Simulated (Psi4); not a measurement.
**PBE/def2-SVPD (core potential) run of CH3I (methyl iodide)**

What is the vertical electron affinity of CH3I (methyl iodide) at PBE/def2-SVPD (core potential)? 

Program for the calculation: Psi4 1.11.

3 further runs of the same task are left out: 3 that didn't finish.

**Measured values to compare with.**

NIST CCCBDB quotes, for the gas: dipole moment 1.62 D.

How close the calculation comes is told below.

## 1. Starting point

The species is CH3I (5 atoms), meant as a singlet with charge 0. As SMILES, `CI`. The shape is that of a PBE0-D4/def2-TZVP optimisation.

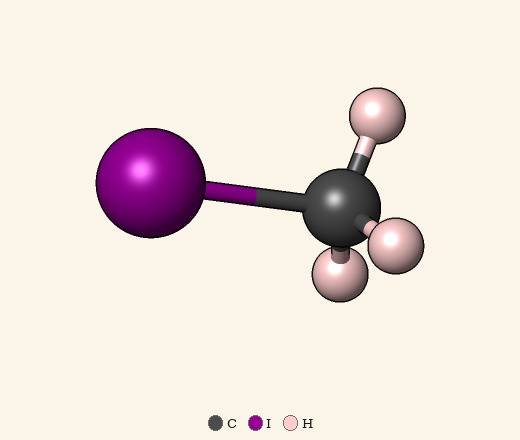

The structure, seen from a chosen angle (carbon dark grey, iodine purple, hydrogen pink).

## 2. A single-point energy at PBE/def2-SVPD (core potential)

The input, ch3i.dat:

```
memory 1.6 GB

molecule {
  0 1
  C     -0.044100    -0.162730     0.153180
  I      0.368060     1.358130    -1.278460
  H      0.760650    -0.889590     0.103440
  H     -0.088230     0.307420     1.130650
  H     -0.996380    -0.613220    -0.108810
  symmetry c1
}

set {
  basis                def2-SVPD
  reference            rks
  puream               true
  e_convergence        1e-09
  d_convergence        1e-08
  scf_type             pk
  dft_radial_points    99
  dft_spherical_points 590
}

E, wfn = energy("pbe", return_wfn=True)
print_variables()
```

The run is started by

```console
$ psi4 ch3i.dat ch3i.out -n 1
```

ch3i.out:

```text
[...]
    !!!  WARNING: ECP capability is in beta. Please check occupations closely.  !!!
[...]
  Running in c1 symmetry.
[...]
  Nuclear repulsion =   61.822912910671484
[...]
  Multiplicity = 1
[...]
  Nalpha       = 17
  Nbeta        = 17
[...]
    Number of basis functions: 79
[...]
   @RKS iter   1:  -336.96183876033911   -1.66578e+00   1.19707e-02 DIIS/ADIIS
[...]
   @RKS iter  11:  -337.50693934128452   -9.83391e-12   3.79593e-09 DIIS
[...]
    Orbital Energies [Eh]
    ---------------------
    Doubly Occupied:
       1A     -9.944312     2A     -6.606207     3A     -4.677356
       4A     -4.661358     5A     -4.661358     6A     -1.813983
       7A     -1.809209     8A     -1.809209     9A     -1.796202
      10A     -1.796202    11A     -0.690776    12A     -0.585605
      13A     -0.395693    14A     -0.395691    15A     -0.332389
      16A     -0.226217    17A     -0.226217
[...]
  @RKS Final Energy:  -337.50693934128452
   => Energetics <=
    Nuclear Repulsion Energy =             61.8229129106714836
    One-Electron Energy =                -693.7280525071932971
    Two-Electron Energy =                 323.0569494165621336
    DFT Exchange-Correlation Energy =     -28.6587491613248027
    Empirical Dispersion Energy =           0.0000000000000000
    VV10 Nonlocal Energy =                  0.0000000000000000
    Total Energy =                       -337.5069393412845216
[...]
 Multipole Moments:
 ------------------------------------------------------------------------------------
     Multipole            Electronic (a.u.)      Nuclear  (a.u.)        Total (a.u.)
 ------------------------------------------------------------------------------------
 L = 1.  Multiply by 2.5417464519 to convert [e a0] to [Debye]
 Dipole X            :          4.3578105           -4.4814188           -0.1236083
 Dipole Y            :         16.0801855          -16.5362928           -0.4561073
 Dipole Z            :        -15.1368908           15.5662439            0.4293531
 Magnitude           :                                                    0.6384802
[...]
```

Wall time 12 s (1 thread of Intel Xeon Platinum 8488C (Sapphire Rapids), shared host); peak memory 0.89 GiB.

## 3. The doublet anion: energy and forces at UPBE/def2-SVPD (core potential)

The input, job.in:

```
memory 1.6 GB

molecule {
  -1 2
  C     -0.044100    -0.162730     0.153180
  I      0.368060     1.358130    -1.278460
  H      0.760650    -0.889590     0.103440
  H     -0.088230     0.307420     1.130650
  H     -0.996380    -0.613220    -0.108810
  units angstrom
  symmetry c1
}

set globals {
  basis def2-SVPD
  reference uks
  puream true
  e_convergence 1e-09
  d_convergence 1e-08
  scf_type pk
  dft_radial_points 99
  dft_spherical_points 590
  maxiter 100
}

e, wfn = gradient('pbe', return_wfn=True)
oeprop(wfn, 'LOWDIN_CHARGES', 'MAYER_INDICES', 'WIBERG_LOWDIN_INDICES')
```

The run is started by

```console
$ psi4 -n 1 job.in job.out
```

job.out:

```text
[...]
    !!!  WARNING: ECP capability is in beta. Please check occupations closely.  !!!
[...]
  Running in c1 symmetry.
[...]
  Nuclear repulsion =   61.822912910671484
[...]
  Multiplicity = 2
[...]
  Nalpha       = 18
  Nbeta        = 17
[...]
    Number of basis functions: 79
[...]
   @UKS iter   1:  -336.56632293286043   -1.27026e+00   1.49884e-02 DIIS/ADIIS
[...]
   @UKS iter  14:  -337.48743745412486   -1.25624e-11   5.65157e-09 DIIS
[...]
   @S^2 Observed:                7.507545097E-01
[...]
    Orbital Energies [Eh]
    ---------------------
    Alpha Occupied:
       1A     -9.740342     2A     -6.417805     3A     -4.486513
       4A     -4.474211     5A     -4.474211     6A     -1.623555
       7A     -1.619908     8A     -1.619908     9A     -1.609933
      10A     -1.609933    11A     -0.505307    12A     -0.402761
      13A     -0.215597    14A     -0.215595    15A     -0.147140
      16A     -0.049367    17A     -0.049367    18A      0.089853
    Alpha Virtual:
      19A      0.135721    20A      0.145918    21A      0.145919
      22A      0.151183    23A      0.200443    24A      0.219165
      25A      0.219169    26A      0.241716    27A      0.241730
[...]
  @UKS Final Energy:  -337.48743745412486
   => Energetics <=
    Nuclear Repulsion Energy =             61.8229129106714836
    One-Electron Energy =                -700.0458159743658371
    Two-Electron Energy =                 329.5590989109765587
    DFT Exchange-Correlation Energy =     -28.8236333014070247
    Empirical Dispersion Energy =           0.0000000000000000
    VV10 Nonlocal Energy =                  0.0000000000000000
    Total Energy =                       -337.4874374541248585
[...]
 Multipole Moments:
 ------------------------------------------------------------------------------------
     Multipole            Electronic (a.u.)      Nuclear  (a.u.)        Total (a.u.)
 ------------------------------------------------------------------------------------
 L = 1.  Multiply by 2.5417464519 to convert [e a0] to [Debye]
 Dipole X            :          4.3231882           -4.4814188           -0.1582306
 Dipole Y            :         15.9524134          -16.5362928           -0.5838793
 Dipole Z            :        -15.0166220           15.5662439            0.5496220
 Magnitude           :                                                    0.8173349
[...]
  -Total Gradient:
     Atom            X                  Y                   Z
    ------   -----------------  -----------------  -----------------
       1        0.006087698715     0.022463478605    -0.021153622268
       2       -0.010732749319    -0.039605135069     0.037281810355
       3       -0.009756660345     0.012105239631    -0.001842337135
       4        0.001290748373    -0.003471326465    -0.015207486188
       5        0.013111328686     0.008509287890     0.000920212732
[...]
```

It took 22 s on 1 thread of Intel Xeon Platinum 8488C (Sapphire Rapids), shared host; peak memory 0.9 GiB.

## 4. Summary of results

At PBE/def2-SVPD (core potential):

| quantity | value |
| --- | --- |
| singlet CH3I: total energy | -337.50694 Eh |
| singlet CH3I: dipole moment | 1.62 D |
| singlet CH3I: HOMO energy | -6.16 eV |
| singlet CH3I: LUMO energy | -1.77 eV |
| singlet CH3I: HOMO–LUMO gap | 4.39 eV |
| doublet anion: total energy | -337.48744 Eh |
| doublet anion: HOMO energy (highest over α and β) | 2.45 eV |
| doublet anion: LUMO energy (lowest over α and β) | 3.02 eV |
| doublet anion: ⟨S²⟩ | 0.751 |
| doublet anion: largest force on an atom | 2.851 eV/Å |
| vertical electron affinity (to the doublet anion) | -0.531 eV |

**Reading.** The anion lies 0.53 eV (12.2 kcal/mol) above the neutral: the electron isn't bound at this level, and such a value depends on the basis. At PBE/def2-SVPD: Experiment gives 1.62 D for the dipole moment (NIST CCCBDB), so the computed value is within 0.01 D. The HOMO (doublet anion) lies at positive energy, 2.45 eV, as semi-local functionals often give for anions; only total energies tell whether the electron is bound.
